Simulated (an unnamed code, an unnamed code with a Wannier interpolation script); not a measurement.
# GaS (P6_3/mmc): what limits a Wannier interpolation of GW

How do the Wannier model and the GW settings move the interpolated bands of GaS (P6_3/mmc)?

Program: the unnamed code. Level of theory: maximally localised Wannier functions, LDA, plane waves, PAW. Results are calculated unless marked as measured.

## 1. Set-up

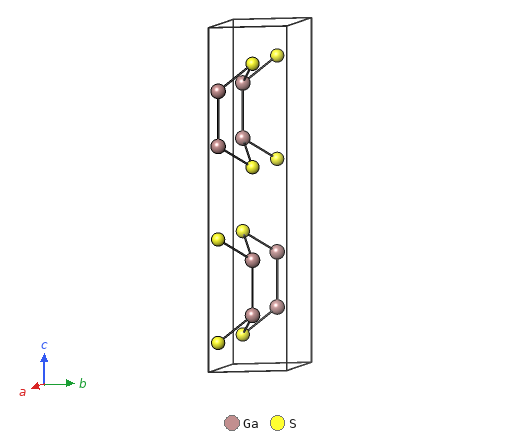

The cell as given, slightly off an axis (gallium pink, sulfur yellow). 2×1×1 cells are drawn.

The cell and positions come from the Crystallography Open Database and are kept as given unless a step says otherwise. The default PAW set here is soft_2. Its files were made with PBE.

## 2. Wannier model on 12×12×4

Localised functions give a small Hamiltonian that interpolates between mesh points at no cost.

input.yaml

```yaml
crystal:
  lattice:
    - [3.585, 0.0, 0.0]
    - [-1.7925, 3.1047010726, 0.0]
    - [0.0, 0.0, 15.5]
  atoms:
    - { symbol: Ga, position: [0.3333333333, 0.6666666667, 0.17] }
    - { symbol: Ga, position: [0.6666666667, 0.3333333333, 0.67] }
    - { symbol: Ga, position: [0.3333333333, 0.6666666667, 0.33] }
    - { symbol: Ga, position: [0.6666666667, 0.3333333333, 0.83] }
    - { symbol: S, position: [0.3333333333, 0.6666666667, 0.6] }
    - { symbol: S, position: [0.6666666667, 0.3333333333, 0.1] }
    - { symbol: S, position: [0.3333333333, 0.6666666667, 0.9] }
    - { symbol: S, position: [0.6666666667, 0.3333333333, 0.4] }
kpoints:
  mp_grid: { grid: [6, 6, 2] }
hamiltonian:
  xc: lda
scf:
  occupations: { method: fixed }
  n_extra_bands: 91
output:
  wannier:
    kmesh: [12, 12, 4]
    projections:
      - { species: Ga, l: s, shell: 4 }
      - { species: Ga, l: p, shell: 4 }
      - { species: S, l: p, shell: 3 }
    minimise: true
    write_hr: true
    seedname: w
    conv_tol: 1.0e-07
    max_iter: 4000
    disentanglement:
      window: [-1.71, 16.25]
      frozen_window: [-1.71, 10.5]
      conv_tol: 1.0e-08
```

The run is started by

```sh
$ dft run input.yaml --threads 2 --pin off --max-ram 92160MiB --backend cuda --events-out ev --progress --plain --runs-dir out --devices 1 --max-vram 13GiB  # rebuilt from the run's record
```

Numbers of over 12 decimals in the logs are rounded to 6 here.

Output:

```text
scf.n_extra_bands = 91 over 38 filled bands (N_el = 76.0): the run solves 129 bands
GPUs: using 1 of 1 available (devices: 1).
Engine: dft, x86_64-unknown-linux-gnu
Pseudopotentials: kind: paw
Pseudopotential: Ga, paw, valence charge 13, recommended cutoff 420 eV (normal), Ga.paw
Pseudopotential: S, paw, valence charge 6, recommended cutoff 420 eV (normal), S.paw
Functional definition: SPW92
  exchange = slater_x
  correlation = pw_c
device memory: the entry about to start is reckoned to put 3.3 GiB on a device that reports 60.3 GiB free (of which the cap on the GPU budget leaves the run 13.0 GiB)
GPU FFT provider: cuFFT
GPU libraries: cuBLAS 13.8.2, cuFFT 12.4.0, cuSOLVER 12.3.4
Crystal: 8 atoms, lattice volume = 172.520 Å³
Basis set: ecut = 420 eV, 3333 PW (Γ)
Bands: 129, of which v1, the nominal top of the filled ones, is band 38 counted from 1 (37 counted from 0)
Symmetry: 24 space group operations
Space group: P63/mmc (ITA 194), of the structure as read, at distance tolerance 5.6e-5 Å
k-points: 14 of 72
Non-local potential: Ga, projectors of the file, l = 0: 2, l = 1: 2, l = 2: 3, l = 3: 1
Non-local potential: S, projectors of the file, l = 0: 2, l = 1: 2, l = 2: 2
PAW form: soft (Blöchl's): semilocal exchange-correlation on the pseudo side does not see the compensation charge
PAW frozen core: Ga, regenerated for the run's functional, and the local potential with it (the file was generated under x = pbe(κ = 0.804, μ = 0.219515), c = pbe(β = 0.066725))
PAW frozen core: S, regenerated for the run's functional, and the local potential with it (the file was generated under x = pbe(κ = 0.804, μ = 0.219515), c = pbe(β = 0.066725))
PAW one-centre angular grid: Ga, 590 points (default); XC on 64 Gauss nodes
PAW one-centre angular grid: S, 110 points (default); XC on 64 Gauss nodes
Initial density: superposition of atomic densities (neutral atoms: chi_scale 0, normalization atom), corrected by the library's trained network
Initial wavefunctions: pseudopotential atomic-orbital guess
GPU buffer pool allocated for 62208 grid points (all kernels)
GPU transforms: local potential and band sums: pruned to the plane-wave sphere, on 24×24×108
Functional: x = slater, c = lda
SCF iter   1: F=—  HF=-18311.192940 eV  |F-HF|=—  |Δ(HF+E_count)|=         —  Δρ=7.07e-3  dr2=1.11e-1  ethr=1.77e-3  ⟨swp⟩=4.7  Hψ=6236  notcnv=0  defer=1227
preconditioner: auto → Resta (q_TF=auto, 2.380 Å⁻¹)  ε∞=1.7  [insulator: Δε(μ)=1.345 eV  Ē_g=28.731 eV  n_scr=52 (ndim 8)  ℏωp=24.6 eV  f_vac=0.035  ε∞_Penn≈1.7]
SCF iter   2: F=—  HF=-18311.169468 eV  |F-HF|=—  |Δ(HF+E_count)|=   2.35e-2  Δρ=2.82e-3  dr2=2.35e-2  ethr=1.46e-4  ⟨swp⟩=2.0  Hψ=2113  notcnv=0  defer=1246
SCF iter   3: F=—  HF=-18311.164988 eV  |F-HF|=—  |Δ(HF+E_count)|=   4.48e-3  Δρ=1.67e-3  dr2=3.76e-3  ethr=3.10e-5  ⟨swp⟩=2.0  Hψ=777  notcnv=0  defer=1246
SCF iter   4: F=—  HF=-18311.164361 eV  |F-HF|=—  |Δ(HF+E_count)|=   6.27e-4  Δρ=8.10e-4  dr2=6.73e-4  ethr=4.95e-6  ⟨swp⟩=3.0  Hψ=1155  notcnv=0  defer=1246
SCF iter   5: F=—  HF=-18311.164188 eV  |F-HF|=—  |Δ(HF+E_count)|=   1.72e-4  Δρ=1.61e-4  dr2=4.26e-5  ethr=8.86e-7  ⟨swp⟩=2.0  Hψ=875  notcnv=0  defer=1211
SCF iter   6: F=—  HF=-18311.164269 eV  |F-HF|=—  |Δ(HF+E_count)|=   8.06e-5  Δρ=2.77e-5  dr2=1.44e-6  ethr=5.61e-8  ⟨swp⟩=2.0  Hψ=796  notcnv=0  defer=1211
SCF iter   7: F=-18311.164269 eV  HF=-18311.164269 eV  |F-HF|=4.37e-8  |Δ(HF+E_count)|=   4.00e-7  Δρ=6.45e-6  dr2=6.75e-8  ethr=1.32e-10  ⟨swp⟩=13.1  Hψ=15831  notcnv=0
SCF 1 converged in 7 iterations: F = -18311.164269 eV  dr2 = 6.75e-8
[...]
device memory: the entry about to start is reckoned to put 3.9 GiB (of the 4.0 GiB reckoned in all, the device holds 0.1 GiB already) on a device that reports 55.5 GiB free (of which the cap on the GPU budget leaves the run 12.9 GiB)
NSCF: frozen V_eff on 14 k-points
[...]
device memory: the entry about to start is reckoned to put 3.3 GiB on a device that reports 56.6 GiB free (of which the cap on the GPU budget leaves the run 13.0 GiB)
NSCF: frozen V_eff on 61 k-points
the Wannier pass solved 61 of the 576 points of its mesh, and has the states at the others by symmetry: states obtained by the crystal's operations at points that were solved too leave a residual of 3.98e-13 eV (read by the count's bands and the next), within 6.67e-6 eV
SCF converged after 7 iterations
Free energy (F): -18311.164269 eV
Harris-Foulkes:  -18311.164269 eV  (|F-HF|=4.37e-8)
Internal energy: -18311.164269 eV  (E = F + TS)
E sigma→0 (E₀):  -18311.164269 eV
Fermi energy:    6.101547 eV
--- Per-component energies (eV) ---
  E_band       = -341.417429
  E_kinetic    = 889.838366
  E_local      = -10011.435018  (includes V_loc(G=0)·N_el)
  E_nonlocal   = 1826.811478
  E_hartree    = 4608.648357
  E_xc         = -658.338553
  E_vxc        = -582.890592  (∫ρ·V_xc dr)
  E_paw        = -9928.442343  (= ΣΔE_a)
  E_vpaw       = -1681.047030  (= ΣTr[D̂ρ^β])
  E_aug_tail   = -0.000482  (compensation charges beyond the density's cutoff)
  E_ewald      = -5045.772784
  E_core_change = 7.526710  (= ΣΔE_core)
  E_smearing   = -0.000000  (= −TS)
  E_closure    = 0.000000  (closes the sum)
  Σ components = -18311.164269   (vs F -18311.164269, Δ=0.00e0)
--- Band table (eV; the first three rows and the last of 14) ---
  k-point 0: bands = [... 34 lower, 4.5822, 4.6774, 4.6774, 6.1015, 7.5013, 8.2543, 8.7303, 8.9431, ... 87 higher]
  k-point 1: bands = [... 34 lower, 4.6466, 4.6466, 5.3194, 5.3194, 7.9873, 7.9873, 8.8177, 8.8177, ... 87 higher]
  k-point 2: bands = [... 34 lower, 4.1937, 4.3326, 4.9777, 5.8834, 8.6445, 8.9383, 9.0292, 9.3215, ... 87 higher]
  k-point 13: bands = [... 34 lower, 3.5165, 3.5165, 4.2380, 4.2380, 7.9800, 7.9800, 8.9910, 8.9910, ... 87 higher]
Wannier search: line search 1 of at most 4000: gauge-dependent spread (as the search counts it) 17.5914100 Å², largest recent change 5.8e0 Å² and fall left 1.3e-2 Å² against conv_tol 1.0e-7 Å², 0 stops escaped
```

The job ended after 31 s (1 × NVIDIA H100 80GB HBM3 (shared by 6 runs) with 2 threads of AMD EPYC 7R13 (Zen 3), shared host; peak memory 2.3 GiB).

In the SCF lines HF is the Harris–Foulkes energy and dr2 the Hartree energy of the density residual, in eV; the loop may stop once dr2 is under the threshold and the program's other checks hold. Hψ counts applications of the Hamiltonian.

This step gave:

- gauge-invariant spread: 77.72 Å²
- diagonal spread: 0.6380 Å²
- off-diagonal spread: 8.811 Å²
- total spread: 87.17 Å²
- least projectability: 0.1300
- localisation steps: 34
- disentanglement steps: 246
- r.m.s. interpolation error: 0.001074 eV
- r.m.s. error near the gap: 0.001313 eV

Near the gap the model misses directly solved bands by 1.3 meV r.m.s. and by 12 meV at most in the window tested. This tests the starting bands, not the corrections carried with them.

## 3. Wannier model on 6×6×2

Edit input.yaml of step 2 so:

```diff
@@ -23,3 +23,3 @@
   wannier:
-    kmesh: [12, 12, 4]
+    kmesh: [6, 6, 2]
     projections:
```

Output:

```text
[...]
GPUs: using 1 of 1 available (devices: 1).
[...]
GPU FFT provider: cuFFT
GPU libraries: cuBLAS 13.8.2, cuFFT 12.4.0, cuSOLVER 12.3.4
Crystal: 8 atoms, lattice volume = 172.520 Å³
Basis set: ecut = 420 eV, 3333 PW (Γ)
Bands: 129, of which v1, the nominal top of the filled ones, is band 38 counted from 1 (37 counted from 0)
Symmetry: 24 space group operations
[...]
k-points: 14 of 72
[...]
GPU buffer pool allocated for 62208 grid points (all kernels)
[...]
SCF iter   1: F=—  HF=-18311.192940 eV  |F-HF|=—  |Δ(HF+E_count)|=         —  Δρ=7.07e-3  dr2=1.11e-1  ethr=1.77e-3  ⟨swp⟩=4.7  Hψ=6236  notcnv=0  defer=1227
[...]
SCF iter   7: F=-18311.164269 eV  HF=-18311.164269 eV  |F-HF|=4.37e-8  |Δ(HF+E_count)|=   4.00e-7  Δρ=6.45e-6  dr2=6.75e-8  ethr=1.32e-10  ⟨swp⟩=13.1  Hψ=15831  notcnv=0
SCF 1 converged in 7 iterations: F = -18311.164269 eV  dr2 = 6.75e-8
[...]
NSCF: frozen V_eff on 14 k-points
[...]
SCF converged after 7 iterations
Free energy (F): -18311.164269 eV
[...]
Internal energy: -18311.164269 eV  (E = F + TS)
E sigma→0 (E₀):  -18311.164269 eV
Fermi energy:    6.101547 eV
[...]
--- Band table (eV; the first three rows and the last of 14) ---
  k-point 0: bands = [... 34 lower, 4.5822, 4.6774, 4.6774, 6.1015, 7.5013, 8.2543, 8.7303, 8.9431, ... 87 higher]
  k-point 1: bands = [... 34 lower, 4.6466, 4.6466, 5.3194, 5.3194, 7.9873, 7.9873, 8.8177, 8.8177, ... 87 higher]
  k-point 2: bands = [... 34 lower, 4.1937, 4.3326, 4.9777, 5.8834, 8.6445, 8.9383, 9.0292, 9.3215, ... 87 higher]
  k-point 13: bands = [... 34 lower, 3.5165, 3.5165, 4.2380, 4.2380, 7.9800, 7.9800, 8.9910, 8.9910, ... 87 higher]
[...]
```

The job ended after 19 s (1 × NVIDIA H100 80GB HBM3 (shared by 6 runs) with 2 threads; peak memory 1.1 GiB; 10 s of CPU time).

This step gave:

- gauge-invariant spread: 65.55 Å²
- diagonal spread: 0.5990 Å²
- off-diagonal spread: 9.852 Å²
- total spread: 76.00 Å²
- least projectability: 0.1728
- localisation steps: 35
- disentanglement steps: 87
- r.m.s. interpolation error: 0.02099 eV
- r.m.s. error near the gap: 0.02060 eV

Near the gap the model misses directly solved bands by 20.6 meV r.m.s. and by 102 meV at most in the window tested. This tests the starting bands, not the corrections carried with them.

Frozen up to 4.40 eV; above it the model need not follow the bands. Electronic bands along the path, in eV, zero at the valence-band top; v1 is the highest filled band, c1 the lowest empty one:

| point | v4 | v3 | v2 | v1 | c1 | c2 | c3 | c4 |
| --- | --- | --- | --- | --- | --- | --- | --- | --- |
| Γ | -1.52 | -1.42 | -1.42 | 0.00 | 1.40 | 2.15 | 2.63 | 2.84 |
| M | -2.60 | -2.38 | -2.26 | -1.68 | 1.43 | 1.46 | 1.93 | 2.19 |
| K | -2.38 | -2.38 | -2.00 | -2.00 | 1.64 | 2.20 | 3.00 | 3.00 |
| Γ | -1.52 | -1.42 | -1.42 | 0.00 | 1.40 | 2.15 | 2.63 | 2.84 |
| A | -1.46 | -1.46 | -0.78 | -0.78 | 1.89 | 1.89 | 2.72 | 2.72 |
| L | -2.60 | -2.60 | -1.97 | -1.97 | 1.63 | 1.63 | 1.86 | 1.86 |
| H | -2.58 | -2.58 | -1.86 | -1.86 | 1.88 | 1.88 | 2.89 | 2.89 |
| A | -1.46 | -1.46 | -0.78 | -0.78 | 1.89 | 1.89 | 2.72 | 2.72 |
| jump to L | -2.60 | -2.60 | -1.97 | -1.97 | 1.63 | 1.63 | 1.86 | 1.86 |
| M | -2.60 | -2.38 | -2.26 | -1.68 | 1.43 | 1.46 | 1.93 | 2.19 |
| jump to H | -2.58 | -2.58 | -1.86 | -1.86 | 1.88 | 1.88 | 2.89 | 2.89 |
| K | -2.38 | -2.38 | -2.00 | -2.00 | 1.64 | 2.20 | 3.00 | 3.00 |

The same for Kohn-Sham, solved directly:

| point | v4 | v3 | v2 | v1 | c1 | c2 | c3 | c4 |
| --- | --- | --- | --- | --- | --- | --- | --- | --- |
| Γ | -1.52 | -1.42 | -1.42 | 0.00 | 1.40 | 2.15 | 2.63 | 2.84 |
| M | -2.60 | -2.38 | -2.26 | -1.68 | 1.43 | 1.46 | 1.93 | 2.19 |
| K | -2.38 | -2.38 | -2.00 | -2.00 | 1.64 | 2.20 | 3.00 | 3.00 |
| Γ | -1.52 | -1.42 | -1.42 | 0.00 | 1.40 | 2.15 | 2.63 | 2.84 |
| A | -1.45 | -1.45 | -0.78 | -0.78 | 1.89 | 1.89 | 2.72 | 2.72 |
| L | -2.60 | -2.60 | -1.97 | -1.97 | 1.63 | 1.63 | 1.86 | 1.86 |
| H | -2.58 | -2.58 | -1.86 | -1.86 | 1.88 | 1.88 | 2.89 | 2.89 |
| A | -1.45 | -1.45 | -0.78 | -0.78 | 1.89 | 1.89 | 2.72 | 2.72 |
| L | -2.60 | -2.60 | -1.97 | -1.97 | 1.63 | 1.63 | 1.86 | 1.86 |
| M | -2.60 | -2.38 | -2.26 | -1.68 | 1.43 | 1.46 | 1.93 | 2.19 |
| H | -2.58 | -2.58 | -1.86 | -1.86 | 1.88 | 1.88 | 2.89 | 2.89 |
| K | -2.38 | -2.38 | -2.00 | -2.00 | 1.64 | 2.20 | 3.00 | 3.00 |

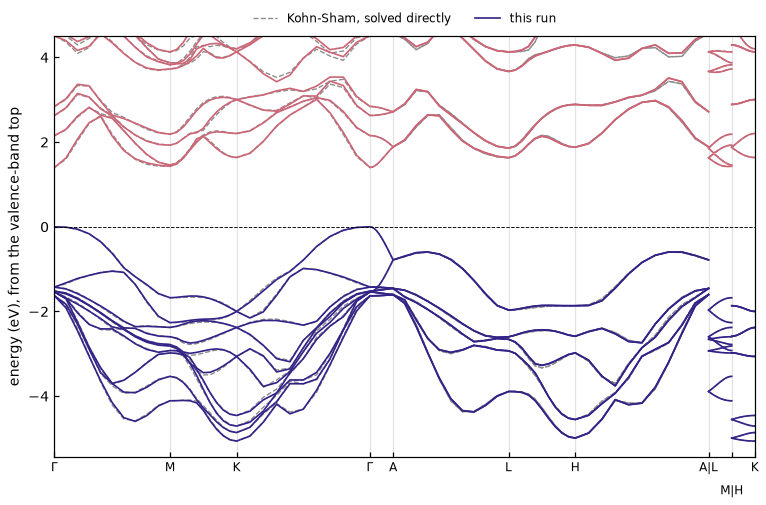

Electronic bands along the path; lines of filled and empty bands in two colours; dashed: Kohn-Sham, solved directly.

## 4. A faulty Wannier input

Edit input.yaml of step 3 so:

```diff
@@ -33,5 +33,2 @@
     max_iter: 4000
-    disentanglement:
-      window: [-1.71, 16.25]
-      frozen_window: [-1.71, 10.5]
-      conv_tol: 1.0e-08
+    disentanglement: { window: [-1.71, 16.25] }
```

Output:

```text
[...]
GPUs: using 1 of 1 available (devices: 1).
[...]
GPU FFT provider: cuFFT
GPU libraries: cuBLAS 13.8.2, cuFFT 12.4.0, cuSOLVER 12.3.4
Crystal: 8 atoms, lattice volume = 172.520 Å³
Basis set: ecut = 420 eV, 3333 PW (Γ)
Bands: 129, of which v1, the nominal top of the filled ones, is band 38 counted from 1 (37 counted from 0)
Symmetry: 24 space group operations
[...]
k-points: 14 of 72
[...]
GPU buffer pool allocated for 62208 grid points (all kernels)
[...]
SCF iter   1: F=—  HF=-18311.192940 eV  |F-HF|=—  |Δ(HF+E_count)|=         —  Δρ=7.07e-3  dr2=1.11e-1  ethr=1.77e-3  ⟨swp⟩=4.7  Hψ=6236  notcnv=0  defer=1227
[...]
SCF iter   7: F=-18311.164269 eV  HF=-18311.164269 eV  |F-HF|=4.37e-8  |Δ(HF+E_count)|=   4.00e-7  Δρ=6.45e-6  dr2=6.75e-8  ethr=1.32e-10  ⟨swp⟩=13.1  Hψ=15831  notcnv=0
SCF 1 converged in 7 iterations: F = -18311.164269 eV  dr2 = 6.75e-8
[...]
SCF converged after 7 iterations
Free energy (F): -18311.164269 eV
[...]
Internal energy: -18311.164269 eV  (E = F + TS)
E sigma→0 (E₀):  -18311.164269 eV
Fermi energy:    6.101547 eV
[...]
--- Band table (eV; the first three rows and the last of 14) ---
  k-point 0: bands = [... 34 lower, 4.5822, 4.6774, 4.6774, 6.1015, 7.5013, 8.2543, 8.7303, 8.9431, ... 87 higher]
  k-point 1: bands = [... 34 lower, 4.6466, 4.6466, 5.3194, 5.3194, 7.9873, 7.9873, 8.8177, 8.8177, ... 87 higher]
  k-point 2: bands = [... 34 lower, 4.1937, 4.3326, 4.9777, 5.8834, 8.6445, 8.9383, 9.0292, 9.3215, ... 87 higher]
  k-point 13: bands = [... 34 lower, 3.5165, 3.5165, 4.2380, 4.2380, 7.9800, 7.9800, 8.9910, 8.9910, ... 87 higher]
[...]
```

Elapsed: 17 s, on 1 × NVIDIA H100 80GB HBM3 (shared by 6 runs) with 2 threads; peak memory 1.1 GiB.

This step gave:

| Item | Value |
| --- | --- |
| gauge-invariant spread | 61.43 Å² |
| diagonal spread | 0.5686 Å² |
| off-diagonal spread | 8.573 Å² |
| total spread | 70.58 Å² |
| least projectability | 0.1705 |
| localisation steps | 32 |
| disentanglement steps | 211 |
| r.m.s. interpolation error | 0.08366 eV |
| r.m.s. error near the gap | 0.1126 eV |

No frozen window. Electronic bands along the path, in eV, zero at the valence-band top; v1 is the highest filled band, c1 the lowest empty one:

| point | v4 | v3 | v2 | v1 | c1 | c2 | c3 | c4 |
| --- | --- | --- | --- | --- | --- | --- | --- | --- |
| Γ | -1.42 | -1.42 | -1.37 | 0.06 | 1.47 | 2.15 | 2.65 | 2.85 |
| M | -2.60 | -2.38 | -2.03 | -1.38 | 1.47 | 1.47 | 2.01 | 2.19 |
| K | -2.38 | -2.38 | -1.76 | -1.76 | 1.64 | 2.24 | 3.00 | 3.00 |
| Γ | -1.42 | -1.42 | -1.37 | 0.06 | 1.47 | 2.15 | 2.65 | 2.85 |
| A | -1.45 | -1.45 | -0.66 | -0.66 | 1.91 | 1.91 | 2.73 | 2.73 |
| L | -2.59 | -2.59 | -1.71 | -1.71 | 1.65 | 1.65 | 1.91 | 1.91 |
| H | -2.55 | -2.55 | -1.64 | -1.64 | 1.89 | 1.89 | 2.91 | 2.91 |
| A | -1.45 | -1.45 | -0.66 | -0.66 | 1.91 | 1.91 | 2.73 | 2.73 |
| jump to L | -2.59 | -2.59 | -1.71 | -1.71 | 1.65 | 1.65 | 1.91 | 1.91 |
| M | -2.60 | -2.38 | -2.03 | -1.38 | 1.47 | 1.47 | 2.01 | 2.19 |
| jump to H | -2.55 | -2.55 | -1.64 | -1.64 | 1.89 | 1.89 | 2.91 | 2.91 |
| K | -2.38 | -2.38 | -1.76 | -1.76 | 1.64 | 2.24 | 3.00 | 3.00 |

The same for Kohn-Sham, solved directly:

(Unchanged from step 3.)

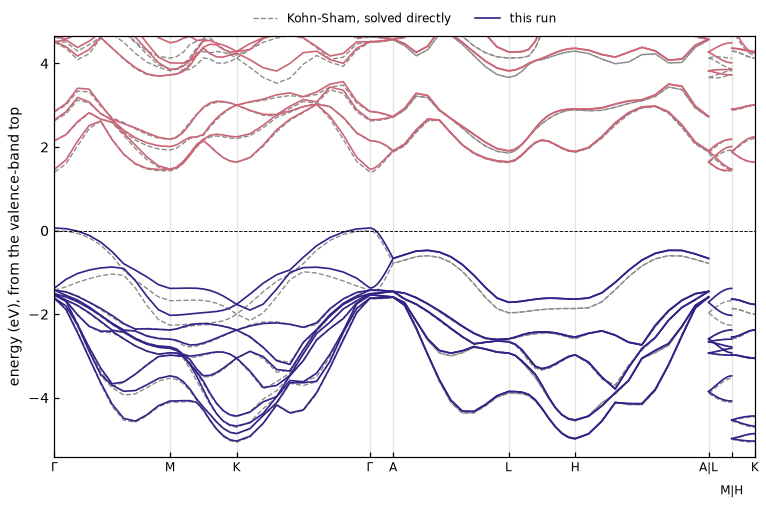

Electronic bands along the path; lines of filled and empty bands in two colours; dashed: Kohn-Sham, solved directly.

The fault put into this input: nothing frozen.

(Continued in part 2 of 2.)

[Paths, hosts, dates, memory and timing lines, banners, echoed tables and standing remarks are left out of the program output.]

[Logs are printed without paths, hosts, clocks, repeated set-up lines and the standing remarks that a program may print on its own settings, such as how far it seeks lower states.]

[Runs of the session that timed out or met a known fault of the program may be left out.]

[Hosts, paths, dates, database ids (printed as entryN), source tags and the programs' standing remarks are cut or masked in the printed files.]
